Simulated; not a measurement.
# CH₂B (doublet): inputs that go wrong at scale of all distances = 1.481

3 inputs are run for CH₂B (doublet) as typed; the log has to tell whether the result can be used and what must change.

Computed with an electronic-structure code, Gaussian basis. Level: the settings change from run to run.

18 further runs of the same task are left out: 1 for a known fault of the program, 1 for a mislabelled method, 13 that didn't finish, 3 set aside as unsound or not needed.

## 1. What is computed

The geometry derives from a PBE0/def2-TZVP stationary point (not a proven minimum). All distances are scaled together.

4 atoms, charge 0, spin multiplicity 2.

Atoms are counted from 1 here; the program's logs count them from 0.

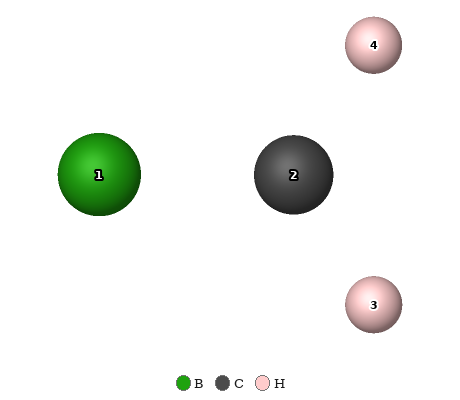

The geometry (boron green, carbon dark grey, hydrogen pink); atoms are numbered from 1 in the order of the file.

## 2. Input 1

in.yaml

```yaml
crystal:
  periodic: [false, false, false]
  atoms:
    - {symbol: B, position_ang: [0.000000, 0.000000, 1.224048]}
    - {symbol: C, position_ang: [0.000000, 0.000000, -0.822464]}
    - {symbol: H, position_ang: [0.000000, -1.370159, -1.664191]}
    - {symbol: H, position_ang: [0.000000, 1.370159, -1.664191]}
basis:
  gaussian: {orbitals: "6-31++G**"}
magnetization: {spin_polarized: false, initial_magnetization: 9}
hamiltonian: {xc: hf}
output: {orbitals: {seedname: orbitals}}
```

Run with:

```
dft run in.yaml --threads 1 --pin off --events-out ev --progress --plain --max-ram 2393MiB
```

The program printed:

```text
Functional definition: HF
  name "HF"
  cite "Fock, Z. Phys. 61, 126 (1930) doi:10.1007/BF01340294"
  parent pbe
  exchange = exact_x
  correlation = 0
573 factors; their error is unknown
mean field evaluation 1: about -1699.8601 eV, gradient 2.5e1 eV
mean field evaluation 2: about -1708.7009 eV, gradient 1.0e1 eV
mean field evaluation 4: about -1709.5600 eV, gradient 1.6e0 eV
mean field evaluation 8: about -1709.6090 eV, gradient 9.0e-2 eV
mean field evaluation 16: about -1705.4628 eV, gradient 1.4e1 eV
mean field evaluation 32: about -1706.8437 eV, gradient 7.3e0 eV
mean field -1709.69075181 eV, -62.8299762591 hartree, gradient 2.2e-5 eV, S^2 24.750000; 0 other end points of the search recorded, 0 dependent functions left out
reference -1709.69075181 eV, -62.8299762591 hartree; 11, 2 occupied and 39, 48 virtual orbitals, 573 factors
Total energy: -1709.69075181 eV, -62.8299762591 hartree
```

It took 0.24 s on 1 thread of Arm Neoverse V1, shared host.

What is wrong: The run converged, which proves nothing about the input. Far too many unpaired electrons are asked for. Its energy belongs to the state of multiplicity 10, not to the doublet that was meant. To mend it, set initial_magnetization to that of the wanted state.

## 3. Input 2

in.yaml

```yaml
crystal:
  periodic: [false, false, false]
  atoms:
    - {symbol: B, position_ang: [0.000000, 0.000000, 1.224048]}
    - {symbol: C, position_ang: [0.000000, 0.000000, -0.822464]}
    - {symbol: H, position_ang: [0.000000, -1.370159, -1.664191]}
    - {symbol: H, position_ang: [0.000000, 1.370159, -1.664191]}
basis:
  gaussian: {orbitals: def2-mTZVP}
magnetization: {spin_polarized: false, initial_magnetization: 1}
correlation: {method: sc_nevpt2, electrons: all, active_space: {window: {electrons: 3, orbitals: 3}, states: [{multiplicity: 2, irrep: Sigma, weights: [1]}]}}
scf: {lower_state_search: off}
```

Same command.

The program printed:

```text
Functional definition: HF
  name "HF"
  cite "Fock, Z. Phys. 61, 126 (1930) doi:10.1007/BF01340294"
  parent pbe
  exchange = exact_x
  correlation = 0
these checks for a lower state are left out or cut short: stability, starts, cluster_reference, orbital_swaps, neighbouring_geometries, increment
778 factors; integrals over basis functions are off by at most 2.5e-7 eV
mean field evaluation 1: about -1722.6256 eV, gradient 1.2e1 eV
mean field evaluation 2: about -1722.6265 eV, gradient 1.2e1 eV
mean field evaluation 4: about -1723.6701 eV, gradient 3.9e0 eV
mean field evaluation 8: about -1723.8289 eV, gradient 1.3e-1 eV
mean field -1723.82917496 eV, -63.3495537263 hartree, gradient 3.5e-6 eV, S^2 0.750000; 0 other end points of the search recorded, 0 dependent functions left out
reference -1723.82917496 eV, -63.3495537263 hartree; 7, 6 occupied and 37, 38 virtual orbitals, 778 factors
Error: the irrep Sigma is not accepted for these orbitals, which take A1, B1, B2, A2, or 1 to 4
```

Wall time 0.3 s (1 thread of Arm Neoverse V1, shared host).

Diagnosis: The run stopped with an error. The symmetry label isn't in the molecule's group. Fix: name an irrep that the log lists.

## 4. Input 3

in.yaml

```yaml
crystal:
  periodic: [false, false, false]
  atoms:
    - {symbol: B, position_ang: [0.000000, 0.000000, 1.224048]}
    - {symbol: C, position_ang: [0.000000, 0.000000, -0.822464]}
    - {symbol: H, position_ang: [0.000000, -1.370159, -1.664191]}
    - {symbol: H, position_ang: [0.000000, 1.370159, -1.664191]}
basis:
  gaussian: {orbitals: STO-3G}
correlation: {active_space: {window: {electrons: 3, orbitals: 3}}}
magnetization: {spin_polarized: true, initial_magnetization: 1}
```

The command is unchanged.

The program printed:

```text
Error: invalid value for `correlation.active_space`: it starts from restricted Hartree–Fock orbitals; set hamiltonian.xc: hf without magnetization.spin_polarized
```

Run time: 0.03 s. Hardware: 1 thread of Arm Neoverse V1, shared host.

What is wrong: The run was refused. An active space is asked on unrestricted orbitals. Fix: drop spin_polarized: true.

## 5. Summary

```csv
input,level,ended,cause,time
1,HF/6-31++G**,converged,far too many unpaired electrons are asked for,0.24 s
2,"NEVPT2(3,3)/def2-mTZVP",stopped by an error,the symmetry label isn't in the molecule's group,0.3 s
3,"CASSCF(3,3)/STO-3G",refused,an active space is asked on unrestricted orbitals,0.03 s
```

1 converged, 1 stopped by an error, 1 refused. The input that converges on a wrong geometry or spin is the dangerous one: no error points at it, so geometry and ⟨S²⟩ have to be checked.
